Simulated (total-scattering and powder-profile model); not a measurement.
# Bi₂Rh: G(r) from the crystal structure

Bi₂Rh, monoclinic, space group P2₁/c (No. 14); a = 6.921 Å, b = 6.795 Å, c = 6.961 Å and β = 117.7°. G(r) = 4πr(ρ(r) − ρ₀) was simulated for X-rays from the atoms' positions and thermal motion, cut at Q = 27 Å⁻¹ as a measurement would be.

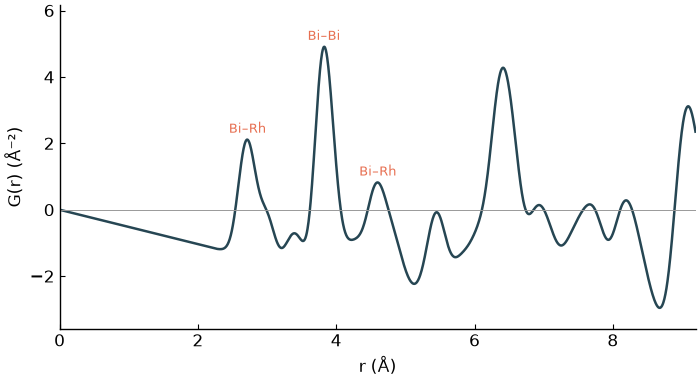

Bi–Rh pairs make the first peak, at 2.71 Å. In the structure Bi has on average three Rh neighbours at 2.63 to 2.83 Å. Bi–Bi pairs at 3.00 Å lie under the same peak or beside it. Next come Rh–Rh pairs at 3.23 Å. With X-rays a pair counts by the product of its electrons: Bi–Bi weighs 3.4 times as much as Rh–Rh. Below the first distance there are no pairs, so G(r) falls along −4πρ₀r, here with ρ₀ = 0.041 atoms/Å³.

| pair | distance (Å) | neighbours per first atom |
| --- | --- | --- |
| Bi–Rh | 2.63 to 2.83 | 3 |
| Bi–Bi | 3.00 | 1 |
| Rh–Rh | 3.23 | 1 |
| Bi–Bi | 3.40 | 1 |
| Bi–Bi | 3.77 to 3.98 | 9.5 |
| Rh–Rh | 3.95 | 1 |
| Bi–Bi | 4.20 | 0.5 |
